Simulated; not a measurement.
# Magnetic state of TiAu from several starts

Aim: find out whether TiAu carries moments, and which collinear order costs least.

Program: an electronic-structure code. Level of theory: LDA; plane-wave spin-polarised DFT, collinear, default PAW files, self-consistent single point. Results are calculated unless marked as measured.

## 1. The structure

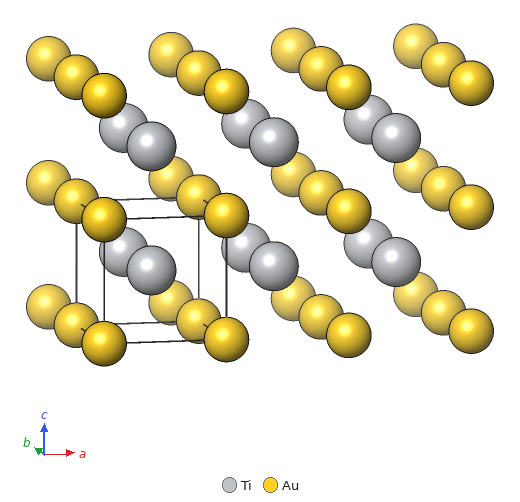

The cell as given, slightly off an axis (titanium light grey, gold yellow). 3×2×2 cells are drawn. Some periodic images of atoms are drawn too.

## 2. Run 1 (ferro +)

A self-consistent run from these starting moments shows which magnetic state they lead to.

All moments start parallel, the simplest order.

File input.yaml:

```yaml
crystal:
  lattice:
    - [3.254, 0.0, 0.0]
    - [0.0, 3.254, 0.0]
    - [0.0, 0.0, 3.254]
  atoms:
    - { symbol: Ti, position: [0.5, 0.5, 0.5], spin: 1.0 }
    - { symbol: Au, position: [0.0, 0.0, 0.0] }
magnetization:
  spin_polarized: true
kpoints:
  mp_grid: { grid: [12, 12, 12] }
hamiltonian:
  xc: lda
scf:
  occupations: { method: fermi_dirac, width: 0.1 }
  lower_state_search: "off"
checkpoint:
  write: ground.run
  compress: false
  write_wavefunctions: false
  write_every: 100000
output:
  write_density: true
  write_potential: true
  elf: true
  volumetric_format: npy
```

On the command line:

```console
$ dft run input.yaml --threads 2 --pin off --max-ram 5120MiB --backend cpu --events-out ev --progress --plain --runs-dir out
```

Numbers of over 12 decimals in the logs are rounded to 6 here.

Log:

```text
Engine: dft, aarch64-unknown-linux-gnu
Pseudopotentials: kind: paw
Pseudopotential: Ti, paw, valence charge 12, recommended cutoff 420 eV (normal), Ti.paw
Pseudopotential: Au, paw, valence charge 19, recommended cutoff 420 eV (normal), Au.paw
Functional definition: SPW92
  exchange = slater_x
  correlation = pw_c
Crystal: 2 atoms, lattice volume = 34.455 Å³
Basis set: ecut = 420 eV, 691 PW (Γ)
Bands: 20, of which v1, the nominal top of the filled ones, is band 16 counted from 1 (15 counted from 0)
Symmetry: 48 space group operations
Space group: Pm-3m (ITA 221), of the structure as read, at distance tolerance 3.3e-5 Å
Magnetic group: BNS 221.92 (UNI 1594), of the structure as read, at distance tolerance 3.3e-5 Å
k-points: 84 of 1728
Non-local potential: Ti, projectors of the file, l = 0: 3, l = 1: 2, l = 2: 3, l = 3: 1
Non-local potential: Au, projectors of the file, l = 0: 3, l = 1: 2, l = 2: 2, l = 3: 1
PAW form: soft (Blöchl's): semilocal exchange-correlation on the pseudo side does not see the compensation charge
PAW frozen core: Ti, regenerated for the run's functional, and the local potential with it (the file was generated under x = pbe(κ = 0.804, μ = 0.219515), c = pbe(β = 0.066725))
PAW frozen core: Au, regenerated for the run's functional, and the local potential with it (the file was generated under x = pbe(κ = 0.804, μ = 0.219515), c = pbe(β = 0.066725))
PAW one-centre angular grid: Ti, 590 points (default); XC on 64 Gauss nodes
PAW one-centre angular grid: Au, 590 points (default); XC on 64 Gauss nodes
Initial density: superposition of atomic densities (chi_scale 0.1, normalization cell, long waves kept (reshape's long-wave potential 0.00 eV rms))
Starting moments: Σ|m| = 1 μB on 1 of 2 sites
Initial wavefunctions: pseudopotential atomic-orbital guess
Functional: x = slater, c = lda
SCF iter   1: F=—  HF=-15326.407805 eV  |F-HF|=—  |Δ(HF+E_count)|=         —  Δρ=2.49e-1 (↑2.44e-1 ↓2.49e-1)  dr2=1.52e2  dr2_m=2.88e-2  M=1.178 μB ∫|m|=1.181 μB  β_m=1.00  ethr=3.10e-3  ⟨swp⟩=4.3  Hψ=12320  notcnv=0
preconditioner: auto → none  [metal: Δε(μ)=0.005 eV  Ē_g=4.007 eV  σ=0.100 eV  W_gap=0.01  n_scr=6 (ndim 8)  ℏωp=24.5 eV  f_vac=0.000  D(μ)=5.07/eV (n_scr^D=80)  sad-step TF]
SCF iter   2: F=—  HF=-15316.832682 eV  |F-HF|=—  |Δ(HF+E_count)|=    9.58e0  Δρ=8.19e-2 (↑8.19e-2 ↓3.73e-2)  dr2=4.20e0  dr2_m=2.15e-1  M=0.510 μB ∫|m|=0.511 μB  β_m=0.30  ethr=3.10e-3  ⟨swp⟩=3.5  Hψ=8536  notcnv=0
SCF iter   3: F=—  HF=-15316.000713 eV  |F-HF|=—  |Δ(HF+E_count)|=   8.32e-1  Δρ=3.95e-2 (↑3.95e-2 ↓1.93e-2)  dr2=8.96e-1  dr2_m=6.61e-2  M=0.594 μB ∫|m|=0.595 μB  β_m=0.30  ethr=3.10e-3  ⟨swp⟩=2.1  Hψ=7369  notcnv=0
SCF iter   4: F=—  HF=-15315.913657 eV  |F-HF|=—  |Δ(HF+E_count)|=   8.71e-2  Δρ=1.17e-2 (↑1.17e-2 ↓1.02e-2)  dr2=4.26e-2  dr2_m=1.99e-2  M=0.633 μB ∫|m|=0.634 μB  β_m=1.00  ethr=2.89e-3  ⟨swp⟩=2.4  Hψ=6565  notcnv=0
SCF iter   5: F=—  HF=-15315.945348 eV  |F-HF|=—  |Δ(HF+E_count)|=   3.17e-2  Δρ=3.79e-3 (↑3.79e-3 ↓1.79e-3)  dr2=6.19e-3  dr2_m=1.13e-3  M=0.591 μB ∫|m|=0.592 μB  β_m=0.30  ethr=1.37e-4  ⟨swp⟩=2.0  Hψ=6983  notcnv=0
SCF iter   6: F=—  HF=-15315.951589 eV  |F-HF|=—  |Δ(HF+E_count)|=   6.24e-3  Δρ=2.29e-3 (↑2.00e-3 ↓2.29e-3)  dr2=4.77e-4  dr2_m=1.11e-3  M=0.575 μB ∫|m|=0.576 μB  β_m=0.30  ethr=2.00e-5  ⟨swp⟩=2.5  Hψ=6268  notcnv=0
Mixer restart at iter 6: flushing history
spin-set hold released at iteration 6 (site moments contracting): the magnetisation degrees of freedom join the quasi-Newton model from the next iteration; the mixer history was flushed
SCF iter   7: F=—  HF=-15315.954366 eV  |F-HF|=—  |Δ(HF+E_count)|=   2.78e-3  Δρ=2.23e-3 (↑2.18e-3 ↓2.23e-3)  dr2=2.16e-4  dr2_m=1.38e-3  M=0.554 μB ∫|m|=0.555 μB  β_m=0.54  ethr=1.54e-6  ⟨swp⟩=2.0  Hψ=5330  notcnv=0
SCF iter   8: F=—  HF=-15315.959052 eV  |F-HF|=—  |Δ(HF+E_count)|=   4.69e-3  Δρ=2.32e-3 (↑1.77e-3 ↓2.32e-3)  dr2=1.63e-4  dr2_m=1.32e-3  M=0.466 μB ∫|m|=0.467 μB  β_m=0.82  ethr=6.96e-7  ⟨swp⟩=2.1  Hψ=6337  notcnv=0
SCF iter   9: F=—  HF=-15315.961297 eV  |F-HF|=—  |Δ(HF+E_count)|=   2.24e-3  Δρ=3.10e-3 (↑3.10e-3 ↓8.24e-4)  dr2=4.39e-3  dr2_m=9.18e-4  M=0.386 μB ∫|m|=0.387 μB  β_m=0.31  ethr=5.25e-7  ⟨swp⟩=2.6  Hψ=6117  notcnv=0  recentre
[...]
SCF iter  12: F=—  HF=-15315.962700 eV  |F-HF|=—  |Δ(HF+E_count)|=   5.86e-4  Δρ=3.99e-4 (↑3.47e-4 ↓3.99e-4)  dr2=3.89e-6  dr2_m=4.30e-5  M=0.157 μB ∫|m|=0.157 μB  β_m=0.86  ethr=5.99e-8  ⟨swp⟩=3.0  Hψ=6836  notcnv=0
SCF iter  13: F=—  HF=-15315.963026 eV  |F-HF|=—  |Δ(HF+E_count)|=   3.26e-4  Δρ=1.60e-4 (↑9.51e-5 ↓1.60e-4)  dr2=1.57e-6  dr2_m=4.94e-6  M=0.049 μB ∫|m|=0.049 μB  β_m=0.93  ethr=1.26e-8  ⟨swp⟩=3.0  Hψ=7582  notcnv=0
SCF iter  14: F=—  HF=-15315.963060 eV  |F-HF|=—  |Δ(HF+E_count)|=   3.36e-5  Δρ=3.22e-5 (↑1.09e-5 ↓3.22e-5)  dr2=4.70e-7  dr2_m=4.49e-8  M=0.001 μB ∫|m|=0.001 μB  β_m=0.96  ethr=5.05e-9  ⟨swp⟩=3.1  Hψ=7310  notcnv=0
iter 15 did not close the SCF: its close was put off for a magnetic moment that had not settled (scf_convergence_deferred on its scf_iter line)
SCF iter  15: F=-15315.963060 eV  HF=-15315.963060 eV  |F-HF|=1.96e-9  |Δ(HF+E_count)|=   2.11e-7  Δρ=1.10e-5 (↑7.05e-6 ↓1.10e-5)  dr2=1.63e-8  dr2_m=2.19e-8  M=-0.003 μB ∫|m|=0.003 μB  β_m=0.89  ethr=3.23e-10  ⟨swp⟩=1.2  Hψ=10285  notcnv=0
iter 16 did not close the SCF: its close was put off for a magnetic moment that had not settled (scf_convergence_deferred on its scf_iter line)
SCF iter  16: F=-15315.963060 eV  HF=-15315.963060 eV  |F-HF|=5.35e-10  |Δ(HF+E_count)|=   1.15e-7  Δρ=4.25e-6 (↑2.14e-6 ↓4.25e-6)  dr2=2.34e-9  dr2_m=2.93e-9  M=-0.001 μB ∫|m|=0.001 μB  β_m=0.95  ethr=5.27e-11  ⟨swp⟩=1.0  Hψ=10213  notcnv=0
iter 17 did not close the SCF: its close was put off for a magnetic moment that had not settled (scf_convergence_deferred on its scf_iter line)
SCF iter  17: F=-15315.963060 eV  HF=-15315.963060 eV  |F-HF|=4.00e-11  |Δ(HF+E_count)|=   1.61e-8  Δρ=1.04e-6 (↑7.45e-7 ↓1.04e-6)  dr2=9.79e-11  dr2_m=2.28e-10  M=-0.000 μB ∫|m|=0.000 μB  β_m=0.97  ethr=7.55e-12  ⟨swp⟩=1.0  Hψ=9953  notcnv=0
SCF iter  18: F=-15315.963060 eV  HF=-15315.963060 eV  |F-HF|=5.46e-12  |Δ(HF+E_count)|=   1.41e-9  Δρ=4.88e-8 (↑2.90e-8 ↓4.88e-8)  dr2=2.56e-12  dr2_m=5.89e-14  M=-0.000 μB ∫|m|=0.000 μB  ethr=1.00e-12  ⟨swp⟩=1.0  Hψ=10066  notcnv=0
the search or the solves at the SCF's close seem to have found levels that the self-consistency loop had missed (the run counts 1). By its estimate they hold under 1e-12 electrons; where the run keeps them, the occupations were computed again with them
WARN: the starting moments were not kept: the SCF closed with an absolute magnetisation of 2.4e-6 μB, where they sum to 1 μB in size (1 site). That is at most 0.1 of that sum. Measured as dr2_m measures the in/out step, that magnetisation stands 2.1e-12 eV from none, at or under the dr2_threshold of 1.0e-7 eV: it is no larger than a step whose dr2_m would equal this threshold. The system may hold no moment; this SCF  [...]
SCF 1 converged in 18 iterations: F = -15315.963060 eV  dr2 = 2.56e-12
  greatest PAW one-centre occupation: 1.003 electrons in one spin orbital (limit 2), on the Au atom at site 1 (counted from 0), in its partial waves of l = 0
SCF converged after 18 iterations
Magnetization: -0.0000 μB (15.5000 up, 15.5000 down)
Absolute magnetization: 0.0000 μB (∫|ρ↑−ρ↓|, with the PAW one-centre terms)
Spin contamination: 0.0000 ħ² per cell (⟨S²⟩ above its minimum at these occupations)
Per-site moments (μB) at R_I (Å): [(-1.7968263824784816e-6, 1.162444), (-1.7188180882492747e-7, 1.162444)]
Free energy (F): -15315.963060 eV
Harris-Foulkes:  -15315.963060 eV  (|F-HF|=5.46e-12)
Internal energy: -15315.851669 eV  (E = F + TS)
E sigma→0 (E₀):  -15315.907365 eV
Entropy (-TS):   -0.111390 eV (-55.695 meV/atom)
Fermi energy:    16.996938 eV
--- Per-component energies (eV) ---
  E_band       = -408.056112
  E_kinetic    = 875.076810
  E_local      = -2676.203468  (includes V_loc(G=0)·N_el)
  E_nonlocal   = 89.863729
  E_hartree    = 1118.290927
  E_xc         = -324.031800
  E_vxc        = -397.508821  (∫ρ·V_xc dr)
  E_paw        = -10420.284600  (= ΣΔE_a)
  E_vpaw       = -535.867646  (= ΣTr[D̂ρ^β])
  E_aug_tail   = 0.001404  (compensation charges beyond the density's cutoff)
  E_ewald      = -3979.413339
  E_core_change = 0.848668  (= ΣΔE_core)
  E_smearing   = -0.111390  (= −TS)
  E_closure    = -0.000000  (closes the sum)
  Σ components = -15315.963060   (vs F -15315.963060, Δ=0.00e0)
--- Band table (eV; the first three rows and the last of 168) ---
  k-point 0 ↑: bands = [... 12 lower, 12.6547, 12.6547, 17.2716, 17.2716, 18.9334, 18.9334, 18.9334, 23.6959]
  k-point 1 ↑: bands = [... 12 lower, 12.6279, 12.6729, 17.2063, 17.2885, 18.7572, 18.7572, 18.8991, 23.0626]
  k-point 2 ↑: bands = [... 12 lower, 12.5557, 12.7237, 17.0247, 17.2930, 18.3525, 18.3525, 18.8047, 21.7372]
  k-point 83 ↓: bands = [... 12 lower, 13.7366, 15.0937, 15.0937, 15.0937, 19.1780, 19.1780, 19.2351, 24.5372]
```

It took 7.4 s on 2 threads of Arm Neoverse V1, shared host; peak memory 0.37 GiB.

The column dr2 measures how far the density is from self-consistency, as an energy; F and HF (Harris–Foulkes) agree once it is small.

The site moment vanishes on all atoms.

The run ends non-magnetic by the rule used here (no moment over 0.15 μB; the largest is 0.000).

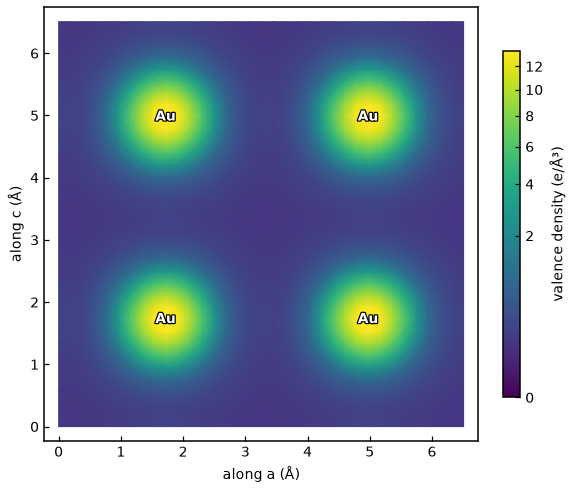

Valence density in the ac plane at fractional y = 0.000, with atoms of Au within 0.2 Å of it. It is the smooth field of the valence electrons, not physical close to the nuclei. The map starts off the cell's origin, so that atoms lie inside it. The colour scale is stretched toward low values.

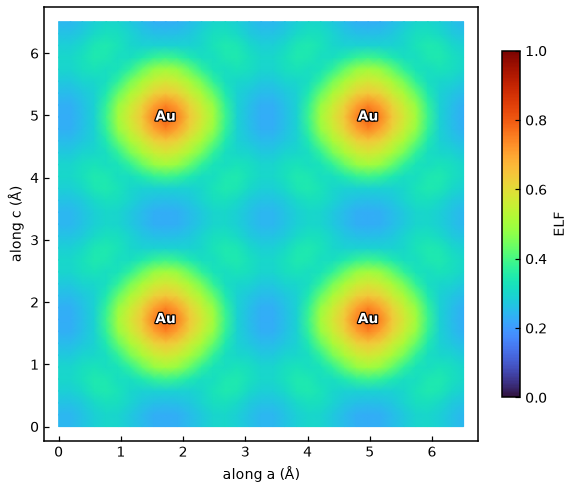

ELF in the ac plane at fractional y = 0.000, with atoms of Au within 0.2 Å of it. It is the smooth field of the valence electrons, not physical close to the nuclei. The map starts off the cell's origin, so that atoms lie inside it.

## 3. Order 2, typed as antiferro q=(0,0,1/2) +−

Wavevectors q are in fractions of the reciprocal vectors of the first cell as typed.

Now an order with opposed moments, at the same cutoff and smearing.

The cell is doubled to 4 atoms to hold this order.

input.yaml, the sections that differ from step 2:

```yaml
crystal:
  lattice:
    - [3.254, 0.0, 0.0]
    - [0.0, 3.254, 0.0]
    - [0.0, 0.0, 6.508]
  atoms:
    - { symbol: Ti, position: [0.5, 0.5, 0.25], spin: 1.0 }
    - { symbol: Ti, position: [0.5, 0.5, 0.75], spin: -1.0 }
    - { symbol: Au, position: [0.0, 0.0, 0.0] }
    - { symbol: Au, position: [0.0, 0.0, 0.5] }
kpoints:
  mp_grid: { grid: [12, 12, 6] }
# magnetization, hamiltonian, scf, checkpoint: as in step 2
# output: removed
```

Log:

```text
[...]
Crystal: 4 atoms, lattice volume = 68.910 Å³
Basis set: ecut = 420 eV, 1373 PW (Γ)
Bands: 39, of which v1, the nominal top of the filled ones, is band 31 counted from 1 (30 counted from 0)
Symmetry: 16 space group operations
[...]
k-points: 112 of 864
[...]
Starting moments: Σ|m| = 2 μB on 2 of 4 sites
Starting magnetic order: antiferromagnet; a translation exchanges its spin sublattices: spin-degenerate at every k-point
[...]
the translation (0, 0, 0.5) carries every atom to within crystal.symmetry.tolerance of an atom of its element with the starting moment reversed, but both spin channels are solved: the dense FFT box has an odd point count along it
SCF iter   1: F=—  HF=-30652.807434 eV  |F-HF|=—  |Δ(HF+E_count)|=         —  Δρ=2.46e-1 (↑2.46e-1 ↓2.46e-1)  dr2=3.01e2  dr2_m=3.67e-2  M=0.000 μB ∫|m|=2.047 μB  β_m=1.00  ethr=3.10e-3  ⟨swp⟩=3.7  Hψ=26217  notcnv=0
[...]
spin=Collinear: Kerker preconditioning applied to the charge; magnetization (m = ρ↑ − ρ↓) channel mixes plain (no charge-response kernel on spin).
SCF iter   2: F=—  HF=-30633.628925 eV  |F-HF|=—  |Δ(HF+E_count)|=    1.92e1  Δρ=6.34e-2 (↑6.34e-2 ↓6.34e-2)  dr2=8.26e0  dr2_m=4.35e-1  M=0.000 μB ∫|m|=0.787 μB  β_m=0.30  ethr=3.10e-3  ⟨swp⟩=4.1  Hψ=24696  notcnv=0  defer=4
[...]
SCF iter  22: F=-30631.926120 eV  HF=-30631.926120 eV  |F-HF|=8.40e-10  |Δ(HF+E_count)|=   1.11e-8  Δρ=7.10e-7 (↑7.10e-7 ↓6.18e-7)  dr2=1.05e-9  dr2_m=5.19e-11  M=0.000 μB ∫|m|=0.000 μB  ethr=7.78e-12  ⟨swp⟩=1.0  Hψ=24415  notcnv=0
[...]
SCF 1 converged in 22 iterations: F = -30631.926120 eV  dr2 = 1.05e-9
[...]
SCF converged after 22 iterations
Magnetization: 0.0002 μB (31.0001 up, 30.9999 down)
Absolute magnetization: 0.0002 μB (∫|ρ↑−ρ↓|, with the PAW one-centre terms)
[...]
Per-site moments (μB) at R_I (Å): [(0.000112984, 1.162444), (1.2104699413934988e-5, 1.162444), (6.690997579820351e-6, 1.162444), (6.6909975797726454e-6, 1.162444)]
Free energy (F): -30631.926120 eV
[...]
Internal energy: -30631.703339 eV  (E = F + TS)
E sigma→0 (E₀):  -30631.814729 eV
Entropy (-TS):   -0.222781 eV (-55.695 meV/atom)
Fermi energy:    16.996941 eV
[...]
```

It took 41 s on 2 threads; peak memory 0.63 GiB; 82 s of CPU time.

Site moment by atom:

| atom | site moment (μB) |
| --- | --- |
| Ti1 | 0.0001 |
| Ti2 | 0.0000 |
| Au3 | 0.0000 |
| Au4 | 0.0000 |

The run ends non-magnetic by the rule used here (no moment over 0.15 μB; the largest is 0.000).

## 4. Results

```json
{
  "lowest state found": "non-magnetic",
  "starts that kept a moment": "0 of 2"
}
```

What this shows: None of the 2 starts keeps a moment, so these runs find no magnetism at this level; orders in larger cells may still exist. The runs' energies spread over under 0.001 meV an atom.

Caveats: Only free energies at a smearing of 0.1 eV are compared; with states at the Fermi level the differences shift at zero width. Only 1 distinct collinear end states were compared; further patterns, canted and longer-period orders are not in the ranking. The cell is a database entry; whether it is the phase that this substance takes at low temperature was not checked, so the results belong to this structure alone. The program's own search for lower states was off in the run that this rests on.

[Logs and program files are shortened in this print: banners, set-up blocks, solver, clock and traceback lines can be left out without a mark of their own.]

[Logs are printed without paths, hosts, clocks, repeated set-up lines and the standing remarks that a program may print on its own settings, such as how far it seeks lower states.]

[Hosts, paths, dates, database ids (printed as entryN), source tags and the programs' standing remarks are cut or masked in the printed files.]

[Where a cell is said to come from a database of computed structures, the database is the Materials Project.]
